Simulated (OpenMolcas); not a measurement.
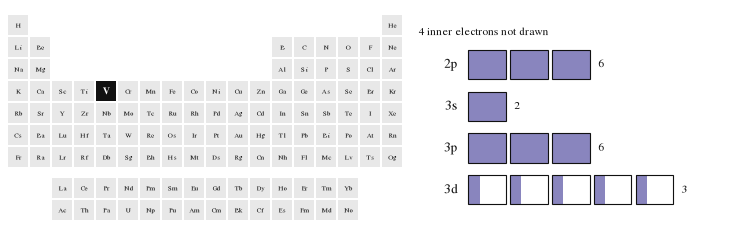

Figure 1. Left, the place of vanadium in the periodic table; right, the outer shells of the leading configuration of the lowest level: a box for each of the 2l + 1 orbitals, shaded by the share of the shell that is filled, with the electron count at the right.

## Run report: V²⁺, multiconfigurational calculation (part 1 of 2)

V²⁺, among 4 point charges of −0.65 e at 1.69 Å, square (D4h), whose field is part of the energies. Computed at this level: state-averaged CASSCF, active space 3 electrons in the shell 3d, basis ANO-RCC-VDZP, DKH2 scalar Hamiltonian, spin-orbit coupling by RASSI with atomic mean-field integrals (OpenMolcas).

**Output (extracts)**
```
--- SEWARD ---
Basis set label: V.ANO-RCC...5S4P2D1F.

      Electronic valence basis set:
      ------------------
      Associated Effective Charge  23.000000 au
      Associated Actual Charge     23.000000 au
      Nuclear Model: Point charge

      Shell  nPrim  nBasis  Cartesian Spherical Contaminant
         s      21       5        X
         p      15       4        X
         d      10       2                 X
         f       6       1                 X
                  Relativistic Douglas-Kroll-Hess integrals:
                    - DKH order of Hamiltonian: 2
                    - DKH order of Properties : 0
                  Atomic mean-field integrals
--- RASSCF ---
Wave function specifications:
      -----------------------------

      Number of closed shell electrons          18
      Number of electrons in active shells       3
      Max number of holes in RAS1 space          0
      Max nr of electrons in RAS3 space          0
      Number of inactive orbitals                9
      Number of active orbitals                  5
      Number of secondary orbitals              20
      Spin quantum number                      1.5
      State symmetry                             1
Orbital specifications:
      -----------------------

      Symmetry species                           1   2
                                                ag  au
      Frozen orbitals                            0   0
      Inactive orbitals                          3   6
      Active orbitals                            5   0
      RAS1 orbitals                              0   0
      RAS2 orbitals                              5   0
      RAS3 orbitals                              0   0
      Secondary orbitals                         7  13
      Deleted orbitals                           0   0
      Number of basis functions                 15  19
      Number of CSFs                            10
      Number of root(s) required                10
      Iter CI   SX   CI       RASSCF       Energy    max ROT     max BLB   max BLB  Level Ln srch  Step   QN
          iter iter root      energy       change     param      element    value   shift minimum  type update
 Nr of preliminary CI iterations:   1
        1   1    6    0  -948.99296490    0.00E+00  -1.27E-01*   5  11 2 -1.36E-01*  0.45   0.00    SX    NO
        2   1    6    0  -949.03496111   -4.20E-02* -5.08E-02    6  12 2  8.11E-02*  0.55   0.00    SX    NO
        3   1    6    0  -949.03926337   -4.30E-03*  3.12E-02    6   9 1 -1.07E-02*  0.53   0.00    SX    NO
        4   1    6    0  -949.04021484   -9.51E-04* -2.12E-02    6   9 1 -7.14E-03*  0.53   0.00    SX    NO
        5   1    5    0  -949.04056049   -3.46E-04* -2.98E-02    6   9 1 -4.73E-03*  0.53   2.50    LS   YES
        6   1    6    0  -949.04078556   -2.25E-04* -1.17E-02    6  12 2 -6.55E-03*  0.52   1.24    QN   YES
        7   1    5    0  -949.04083093   -4.54E-05* -2.98E-03    6  12 2 -1.29E-03*  0.52   1.18    QN   YES
        8   1    5    0  -949.04083692   -5.99E-06*  6.35E-04    8  15 1 -3.21E-04*  0.52   1.27    QN   YES
        9   1    4    0  -949.04083739   -4.70E-07* -8.56E-05    4  10 2  4.34E-05   0.52   1.05    QN   YES
       10   1    4    0  -949.04083739   -4.50E-09  -1.27E-05    6  12 2  1.17E-05   0.52   1.19    QN   YES
      Convergence after 10 iterations
       11   1    4    0  -949.04083739   -3.08E-10  -1.27E-05    5  12 1  1.60E-06   0.52   1.19    QN   YES
      Natural orbitals and occupation numbers for root  1
      sym 1:   0.890623   0.109377   1.000000   0.890623   0.109377
      Natural orbitals and occupation numbers for root  2
      sym 1:   0.109377   0.109377   0.890623   1.000000   0.890623
      Natural orbitals and occupation numbers for root  3
      sym 1:   1.000000  -0.000000   0.000000   1.000000   1.000000
::    RASSCF root number  1 Total energy:   -949.07864175
::    RASSCF root number  2 Total energy:   -949.07864175
::    RASSCF root number  3 Total energy:   -949.07518904
::    RASSCF root number  4 Total energy:   -949.07197324
::    RASSCF root number  5 Total energy:   -949.05287530
::    RASSCF root number  6 Total energy:   -949.05287530
::    RASSCF root number  7 Total energy:   -949.05038510
::    RASSCF root number  8 Total energy:   -949.00526236
::    RASSCF root number  9 Total energy:   -948.97126505
::    RASSCF root number 10 Total energy:   -948.97126505
--- RASSCF ---
Wave function specifications:
      -----------------------------

      Number of closed shell electrons          18
      Number of electrons in active shells       3
      Max number of holes in RAS1 space          0
      Max nr of electrons in RAS3 space          0
      Number of inactive orbitals                9
      Number of active orbitals                  5
      Number of secondary orbitals              20
      Spin quantum number                      0.5
      State symmetry                             1
Orbital specifications:
      -----------------------

      Symmetry species                           1   2
                                                ag  au
      Frozen orbitals                            0   0
      Inactive orbitals                          3   6
      Active orbitals                            5   0
      RAS1 orbitals                              0   0
      RAS2 orbitals                              5   0
      RAS3 orbitals                              0   0
      Secondary orbitals                         7  13
      Deleted orbitals                           0   0
      Number of basis functions                 15  19
      Number of CSFs                            40
      Number of root(s) required                40
      Iter CI   SX   CI       RASSCF       Energy    max ROT     max BLB   max BLB  Level Ln srch  Step   QN
          iter iter root      energy       change     param      element    value   shift minimum  type update
 Nr of preliminary CI iterations:   1
        1   1    5    0  -948.94726326    0.00E+00  -1.51E-02    4  11 1 -1.04E-02*  0.50   0.00    SX    NO
        2   1    6    0  -948.94836373   -1.10E-03* -3.45E-03    4  12 2 -1.34E-02*  0.48   0.00    SX    NO
        3   1    5    0  -948.94849241   -1.29E-04* -2.74E-03    4  12 2 -1.69E-03*  0.48   0.00    SX    NO
        4   1    5    0  -948.94851321   -2.08E-05* -1.62E-03    6  10 2 -1.43E-03*  0.48   0.00    SX    NO
        5   1    5    0  -948.94851817   -4.96E-06* -1.82E-03    6  10 2 -3.84E-04*  0.48   2.13    LS   YES
        6   1    5    0  -948.94852011   -1.94E-06* -7.68E-04    4  12 2  8.13E-04*  0.48   1.01    QN   YES
        7   1    5    0  -948.94852079   -6.73E-07* -5.36E-04    4  12 2  1.44E-04*  0.48   1.38    QN   YES
        8   1    4    0  -948.94852099   -2.01E-07* -6.76E-05    5  11 2 -3.36E-05   0.48   1.17    QN   YES
        9   1    3    0  -948.94852099   -7.27E-09   2.58E-06    5  11 2 -7.41E-06   0.48   1.04    QN   YES
      Convergence after  9 iterations
       10   1    3    0  -948.94852099   -3.64E-11   2.58E-06    4   9 2 -1.24E-06   0.48   1.04    QN   YES
      Natural orbitals and occupation numbers for root  1
      sym 1:   0.590906   0.102908   1.270684   0.978795   0.056707
      Natural orbitals and occupation numbers for root  2
      sym 1:   0.590906   1.270684   0.978795   0.102908   0.056707
      Natural orbitals and occupation numbers for root  3
      sym 1:   0.130520   0.130520   0.949994   1.725733   0.063234
::    RASSCF root number  1 Total energy:   -949.01452008
::    RASSCF root number  2 Total energy:   -949.01452008
::    RASSCF root number  3 Total energy:   -949.01406313
::    RASSCF root number  4 Total energy:   -949.01251403
::    RASSCF root number  5 Total energy:   -949.01143059
::    RASSCF root number  6 Total energy:   -949.00926636
::    RASSCF root number  7 Total energy:   -949.00926636
::    RASSCF root number  8 Total energy:   -949.00724093
::    RASSCF root number  9 Total energy:   -949.00326678
::    RASSCF root number 10 Total energy:   -949.00165659
::    RASSCF root number 11 Total energy:   -949.00165659
::    RASSCF root number 12 Total energy:   -948.99678558
::    RASSCF root number 13 Total energy:   -948.99636721
::    RASSCF root number 14 Total energy:   -948.99636615
::    RASSCF root number 15 Total energy:   -948.99636615
::    RASSCF root number 16 Total energy:   -948.99565456
::    RASSCF root number 17 Total energy:   -948.98295249
::    RASSCF root number 18 Total energy:   -948.97088387
::    RASSCF root number 19 Total energy:   -948.97088387
::    RASSCF root number 20 Total energy:   -948.97054849
::    RASSCF root number 21 Total energy:   -948.96703647
::    RASSCF root number 22 Total energy:   -948.96457626
::    RASSCF root number 23 Total energy:   -948.95909330
::    RASSCF root number 24 Total energy:   -948.95909330
::    RASSCF root number 25 Total energy:   -948.95012122
::    RASSCF root number 26 Total energy:   -948.93608843
::    RASSCF root number 27 Total energy:   -948.93392786
::    RASSCF root number 28 Total energy:   -948.93392786
::    RASSCF root number 29 Total energy:   -948.91697073
::    RASSCF root number 30 Total energy:   -948.90783676
```

(Continued in part 2.) Outcome of the run: converged.

Run time: the OpenMolcas run behind this took 10 s of wall time on one thread of Intel Xeon Platinum 8488C (Sapphire Rapids). Launch command: `OMP_NUM_THREADS=1 MOLCAS_MEM=1689 MOLCAS_PROJECT=a pymolcas a.inp > a.log`. The host was shared, so the time is rough.
